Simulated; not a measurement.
**AsH₂F+ (doublet): correlated methods under varied settings**

Aim: run AsH₂F+ (doublet) at one geometry under a spread of methods and options, and see what each costs and gives.

Computed with an electronic-structure code, Gaussian basis. Level: the settings change from run to run.

27 further runs of the same task are left out: 10 for a known fault of the program, 8 that didn't finish, 9 set aside as unsound or not needed.

## Step 1: What is computed

The geometry is a PBE0/def2-TZVP stationary point (not a proven minimum) of the parent state, kept for this charge and spin. No spin-orbit coupling is included. The filled d shell of As may be among the frozen orbitals whatever the setting's name suggests; the logs give the count.

4 atoms, charge 1, spin multiplicity 2.

Atoms are counted from 1 here; the program's logs count them from 0.

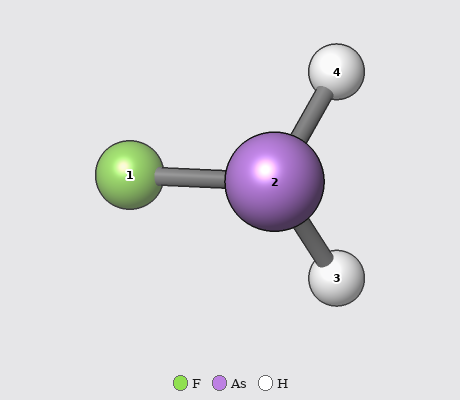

The geometry (fluorine green, arsenic purple, hydrogen white); atoms are numbered from 1 in the order of the file.

As a file:

```tsv
atom	x (Å)	y (Å)	z (Å)
F1	-0.05169	0.00000	1.40786
As2	0.04042	0.00000	-0.34237
H3	-1.01496	-1.09018	-0.54393
H4	-1.01494	1.09020	-0.54392
```

## Step 2: MP2 on UHF/cc-pVDZ

in.yaml reads:

```yaml
crystal:
  periodic: [false, false, false]
  atoms:
    - {symbol: F, position_ang: [-0.051694, 0.000000, 1.407864]}
    - {symbol: As, position_ang: [0.040417, 0.000000, -0.342367]}
    - {symbol: H, position_ang: [-1.014957, -1.090185, -0.543926]}
    - {symbol: H, position_ang: [-1.014945, 1.090196, -0.543925]}
basis:
  gaussian: {orbitals: cc-pVDZ}
total_charge: 1
magnetization: {spin_polarized: true, initial_magnetization: 1}
correlation: {method: mp2, electrons: outside_noble_gas}
```

Launch:

```
$ dft run in.yaml --threads 1 --pin off --events-out ev --progress --plain --max-ram 2393MiB
```

The program printed:

```text
Functional definition: HF
  name "HF"
  cite "Fock, Z. Phys. 61, 126 (1930) doi:10.1007/BF01340294"
  parent pbe
  exchange = exact_x
  correlation = 0
544 factors; integrals over basis functions are off by at most 1.1e-3 eV
mean field evaluation 1: about -63515.8392 eV, gradient 4.1e1 eV
mean field evaluation 2: about -63515.8506 eV, gradient 4.1e1 eV
mean field evaluation 4: about -63522.2079 eV, gradient 2.5e0 eV
mean field evaluation 8: about -63522.2996 eV, gradient 1.4e-1 eV
mean field evaluation 16: about -63520.0128 eV, gradient 3.7e-1 eV
mean field -63522.30012886 eV, -2334.4014727743 hartree, gradient 3.3e-6 eV, S^2 0.760082; 2 other end points of the search recorded, 0 dependent functions left out
15 core orbitals not correlated: weight in the atoms' cores, before any rotation towards them, 0.998 or more for the frozen orbitals, at most 0.001 for the correlated occupied ones
reference -63522.30012886 eV, -2334.4014727743 hartree; 7, 6 occupied and 29, 30 virtual orbitals, 544 factors
second order -7.81740051 eV of doubles, -0.00000000 eV of singles
Total energy: -63530.11752938 eV, -2334.6887569442 hartree
```

It took 0.99 s on 1 thread of Arm Neoverse V2, shared host.

From the report: ⟨S²⟩ of the determinant 0.760 (pure doublet: 0.75).

## Step 3: HF/6-31G

Edit in.yaml of step 2 so:

```diff
@@ -8,5 +8,7 @@
 basis:
-  gaussian: {orbitals: cc-pVDZ}
+  gaussian: {orbitals: 6-31G}
 total_charge: 1
 magnetization: {spin_polarized: true, initial_magnetization: 1}
-correlation: {method: mp2, electrons: outside_noble_gas}
+hamiltonian: {xc: hf}
+scf: {lower_state_search: full}
+output: {orbitals: {seedname: orbitals}}
```

The command is unchanged.

The program printed:

```text
Functional definition: HF
  name "HF"
  cite "Fock, Z. Phys. 61, 126 (1930) doi:10.1007/BF01340294"
  parent pbe
  exchange = exact_x
  correlation = 0
395 factors; integrals over basis functions are off by at most 3.0e-4 eV
mean field evaluation 1: about -63505.9740 eV, gradient 4.1e1 eV
mean field evaluation 2: about -63506.0416 eV, gradient 4.1e1 eV
mean field evaluation 4: about -63512.1591 eV, gradient 2.3e0 eV
mean field evaluation 8: about -63512.2629 eV, gradient 2.3e-1 eV
mean field evaluation 16: about -63508.8916 eV, gradient 1.5e1 eV
mean field evaluation 32: about -63510.8453 eV, gradient 2.4e0 eV
mean field evaluation 64: about -63462.8527 eV, gradient 8.7e1 eV
mean field evaluation 96: about -63512.2646 eV, gradient 2.4e-5 eV
mean field -63512.26460301 eV, -2334.0326740013 hartree, gradient 2.4e-5 eV, S^2 0.756238; 3 other end points of the search recorded, 0 dependent functions left out
reference -63512.26460301 eV, -2334.0326740013 hartree; 22, 21 occupied and 20, 21 virtual orbitals, 395 factors
Total energy: -63512.26460301 eV, -2334.0326740013 hartree
```

Run time: 0.78 s. Hardware: 1 thread of Arm Neoverse V2, shared host.

From the report: ⟨S²⟩ of the determinant 0.756 (pure doublet: 0.75).

## Step 4: CISD/STO-3G

in.yaml reads:

```yaml
crystal:
  periodic: [false, false, false]
  atoms:
    - {symbol: F, position_ang: [-0.051694, 0.000000, 1.407864]}
    - {symbol: As, position_ang: [0.040417, 0.000000, -0.342367]}
    - {symbol: H, position_ang: [-1.014957, -1.090185, -0.543926]}
    - {symbol: H, position_ang: [-1.014945, 1.090196, -0.543925]}
basis:
  gaussian: {orbitals: STO-3G}
total_charge: 1
magnetization: {spin_polarized: false, initial_magnetization: 1}
correlation: {active_space: {ras: {orbitals: [11, 1, 3], electrons: 23, max_holes: 2, max_particles: 2}, fixed_orbitals: true}}
```

Same command.

The program printed:

```text
Functional definition: HF
  name "HF"
  cite "Fock, Z. Phys. 61, 126 (1930) doi:10.1007/BF01340294"
  parent pbe
  exchange = exact_x
  correlation = 0
280 factors; integrals over basis functions are off by at most 3.0e-5 eV
mean field evaluation 1: about -62804.1820 eV, gradient 2.5e1 eV
mean field evaluation 2: about -62804.2134 eV, gradient 2.5e1 eV
mean field evaluation 4: about -62808.4973 eV, gradient 3.3e0 eV
mean field evaluation 8: about -62808.7290 eV, gradient 1.1e0 eV
mean field evaluation 16: about -62808.7673 eV, gradient 2.8e-6 eV
mean field evaluation 32: about -62808.6998 eV, gradient 3.4e-1 eV
mean field -62808.76733276 eV, -2308.1796261673 hartree, gradient 3.4e-6 eV, S^2 0.750000; 4 other end points of the search recorded, 0 dependent functions left out
reference -62808.76733276 eV, -2308.1796261673 hartree; 22, 21 occupied and 3, 4 virtual orbitals, 280 factors
state -62811.26401408 eV, -2308.2713775134 hartree
Total energy: -62811.26401408 eV, -2308.2713775134 hartree
```

Run time: 0.45 s. Hardware: 1 thread of Arm Neoverse V2, shared host.

From the report: 1,537 determinants.

## Step 5: MP2 on UHF/STO-3G

Edit in.yaml of step 4 so:

```diff
@@ -10,3 +10,4 @@
 total_charge: 1
-magnetization: {spin_polarized: false, initial_magnetization: 1}
-correlation: {active_space: {ras: {orbitals: [11, 1, 3], electrons: 23, max_holes: 2, max_particles: 2}, fixed_orbitals: true}}
+magnetization: {spin_polarized: true, initial_magnetization: 1}
+correlation: {method: mp2, electrons: valence}
+output: {forces: true}
```

Same command.

The program printed:

```text
Functional definition: HF
  name "HF"
  cite "Fock, Z. Phys. 61, 126 (1930) doi:10.1007/BF01340294"
  parent pbe
  exchange = exact_x
  correlation = 0
280 factors; integrals over basis functions are off by at most 3.0e-5 eV
mean field evaluation 1: about -62804.2596 eV, gradient 1.8e1 eV
mean field evaluation 2: about -62804.2914 eV, gradient 1.8e1 eV
mean field evaluation 4: about -62808.6517 eV, gradient 2.0e0 eV
mean field evaluation 8: about -62808.8564 eV, gradient 2.7e-1 eV
mean field evaluation 16: about -62808.8696 eV, gradient 2.2e-6 eV
mean field evaluation 32: about -62808.7572 eV, gradient 5.4e-1 eV
mean field evaluation 64: about -62808.8696 eV, gradient 4.1e-3 eV
mean field -62808.86956139 eV, -2308.1833830002 hartree, gradient 2.4e-6 eV, S^2 0.807130; 5 other end points of the search recorded, 0 dependent functions left out
10 core orbitals not correlated: weight in the atoms' cores, before any rotation towards them, 1.000 or more for the frozen orbitals, at most 0.000 for the correlated occupied ones
reference -62808.86956139 eV, -2308.1833830002 hartree; 12, 11 occupied and 3, 4 virtual orbitals, 280 factors
second order -1.58831365 eV of doubles, -0.00000000 eV of singles
the calculation of the forces begins
Total energy: -62810.45787504 eV, -2308.2417524502 hartree
Atom 0 at    -0.051694     0.000000     1.407864 Å, force     1.331161    -0.000006    -2.655071 eV/Å
Atom 1 at     0.040417     0.000000    -0.342367 Å, force    -4.262049     0.000022     4.071196 eV/Å
Atom 2 at    -1.014957    -1.090185    -0.543926 Å, force     1.465441    -0.471408    -0.708063 eV/Å
Atom 3 at    -1.014945     1.090196    -0.543925 Å, force     1.465447     0.471393    -0.708062 eV/Å
Dipole moment:     0.040584    -0.000000    -0.547831 e Å
```

It took 0.6 s on 1 thread of Arm Neoverse V2, shared host.

From the report: ⟨S²⟩ of the determinant 0.807 (pure doublet: 0.75).

## Step 6: BCCD on UHF/def2-SVP

Edit in.yaml of step 5 so:

```diff
@@ -8,6 +8,5 @@
 basis:
-  gaussian: {orbitals: STO-3G}
+  gaussian: {orbitals: def2-SVP}
 total_charge: 1
 magnetization: {spin_polarized: true, initial_magnetization: 1}
-correlation: {method: mp2, electrons: valence}
-output: {forces: true}
+correlation: {method: bccd, electrons: outside_noble_gas, diis_vectors: 12}
```

Launched as before.

The program printed:

```text
Functional definition: HF
  name "HF"
  cite "Fock, Z. Phys. 61, 126 (1930) doi:10.1007/BF01340294"
  parent pbe
  exchange = exact_x
  correlation = 0
545 factors; integrals over basis functions are off by at most 1.1e-3 eV
mean field evaluation 1: about -63506.7599 eV, gradient 4.1e1 eV
mean field evaluation 2: about -63506.7729 eV, gradient 4.1e1 eV
mean field evaluation 4: about -63513.1207 eV, gradient 2.6e0 eV
mean field evaluation 8: about -63513.2083 eV, gradient 2.1e-1 eV
mean field evaluation 16: about -63513.1725 eV, gradient 1.0e0 eV
mean field evaluation 32: about -63512.0610 eV, gradient 1.1e1 eV
mean field evaluation 64: about -63503.6441 eV, gradient 4.2e1 eV
mean field evaluation 96: about -63506.9736 eV, gradient 1.1e0 eV
mean field evaluation 128: about -63506.2869 eV, gradient 4.2e-1 eV
mean field evaluation 160: about -63506.3027 eV, gradient 1.2e-2 eV
mean field evaluation 192: about -63506.5727 eV, gradient 2.2e-4 eV
mean field -63513.20936620 eV, -2334.0673934083 hartree, gradient 5.2e-6 eV, S^2 0.759612; 4 other end points of the search recorded, 0 dependent functions left out
determinant -63513.20936620 eV, -2334.0673934083 hartree, with singles and doubles -63521.57251647 eV, -2334.3747335122 hartree
determinant -63510.81753204 eV, -2333.9794951242 hartree, with singles and doubles -63519.23769333 eV, -2334.2889303440 hartree
determinant -63510.59857827 eV, -2333.9714487216 hartree, with singles and doubles -63519.30035153 eV, -2334.2912329905 hartree
15 core orbitals not correlated: weight in the atoms' cores, before any rotation towards them, 0.999 or more for the frozen orbitals, at most 0.001 for the correlated occupied ones
reference -63513.20936620 eV, -2334.0673934083 hartree; 7, 6 occupied and 34, 35 virtual orbitals, 545 factors
second order -7.81494745 eV of doubles, -0.00000000 eV of singles
cycle   1  -8.32720937 eV  change    3.6e-2 eV  update   1.8e-2
cycle   2  -8.32823405 eV  change   -1.0e-3 eV  update   6.5e-3
cycle   3  -8.33153478 eV  change   -3.3e-3 eV  update   2.7e-3
cycle   4  -8.32838548 eV  change    3.1e-3 eV  update   1.7e-3
cycle   5  -8.32795045 eV  change    4.4e-4 eV  update   1.1e-3
cycle   6  -8.32792025 eV  change    3.0e-5 eV  update   5.8e-4
cycle   7  -8.32766076 eV  change    2.6e-4 eV  update   1.9e-4
cycle   8  -8.32758773 eV  change    7.3e-5 eV  update   6.2e-5
cycle   9  -8.32758485 eV  change    2.9e-6 eV  update   2.1e-5
cycle  10  -8.32758009 eV  change    4.8e-6 eV  update   9.6e-6
Total energy: -63521.53694629 eV, -2334.3734263319 hartree
```

It took 4.4 s on 1 thread of Arm Neoverse V2, shared host.

From the report: ⟨S²⟩ of the determinant 0.760 (pure doublet: 0.75); correlation -8.3276 eV; largest double amplitude 0.06.

## Step 7: NEVPT2(3,6)/def2-SVP

Edit in.yaml of step 6 so:

```diff
@@ -10,3 +10,3 @@
 total_charge: 1
-magnetization: {spin_polarized: true, initial_magnetization: 1}
-correlation: {method: bccd, electrons: outside_noble_gas, diis_vectors: 12}
+magnetization: {spin_polarized: false, initial_magnetization: 1}
+correlation: {method: sc_nevpt2, electrons: outside_noble_gas, active_space: {window: {electrons: 3, orbitals: 6}, states: [{multiplicity: 2, weights: [1, 0.5]}], root: 1}}
```

Launched as before.

The program printed:

```text
Functional definition: HF
  name "HF"
  cite "Fock, Z. Phys. 61, 126 (1930) doi:10.1007/BF01340294"
  parent pbe
  exchange = exact_x
  correlation = 0
950 factors; integrals over basis functions are off by at most 2.5e-7 eV
mean field evaluation 1: about -63506.7076 eV, gradient 5.7e1 eV
mean field evaluation 2: about -63506.7422 eV, gradient 5.7e1 eV
mean field evaluation 4: about -63512.6999 eV, gradient 1.1e1 eV
mean field evaluation 8: about -63513.1129 eV, gradient 1.4e0 eV
mean field evaluation 16: about -63509.2728 eV, gradient 1.5e1 eV
mean field evaluation 32: about -63513.0903 eV, gradient 3.8e0 eV
mean field -63513.13101744 eV, -2334.0645141445 hartree, gradient 5.8e-6 eV, S^2 0.750000; 3 other end points of the search recorded, 0 dependent functions left out
reference -63513.13101744 eV, -2334.0645141445 hartree; 22, 21 occupied and 34, 35 virtual orbitals, 950 factors
state -63513.64045245 eV, -2334.0832355359 hartree
state -63510.96858788 eV, -2333.9850463240 hartree
state -63513.64045245 eV, -2334.0832355359 hartree; corrected -63521.07323078 eV, -2334.3563851012 hartree
state -63510.96858788 eV, -2333.9850463240 hartree; corrected -63518.53535195 eV, -2334.2631197744 hartree
Total energy: -63518.53535195 eV, -2334.2631197744 hartree
```

Run time: 6.5 s. Hardware: 1 thread of Arm Neoverse V2, shared host.

From the report: 90 determinants; active occupations (of the averaged states) 1.64, 1.31, 0.03, 0.01, 0.01, 0.00.

## Step 8: All runs side by side

Where basis and cores are those of an earlier UCCSDT(Q)/cc-pVDZ run (-63530.9328 eV), and the state is the same kind, the miss against it is given.

```tsv
level	correlated	functions	energy (eV)	from UCCSDT(Q) (meV)	time
MP2 on UHF/cc-pVDZ	outside noble gas	51	-63530.1175	815.2	0.99 s
HF/6-31G		42	-63512.2646		0.78 s
CISD/STO-3G	valence	25	-62811.2640		0.45 s
MP2 on UHF/STO-3G	valence	25	-62810.4579		0.6 s
BCCD on UHF/def2-SVP	outside noble gas	56	-63521.5369		4.4 s
NEVPT2(3,6)/def2-SVP (excited root 1 of an average)	outside noble gas	56	-63518.5354		6.5 s
```

## Step 9: What came out

```
quantity                                                       value
    runs                                                           6
quickest                                         CISD/STO-3G, 0.45 s
 slowest  NEVPT2(3,6)/def2-SVP (excited root 1 of an average), 6.5 s
```

Total energies in different bases, with other cores or another treatment of relativity can't be set against each other. NEVPT2(3,6)/def2-SVP (excited root 1 of an average) took 15 times as long as CISD/STO-3G; the jobs differ in more than the method.
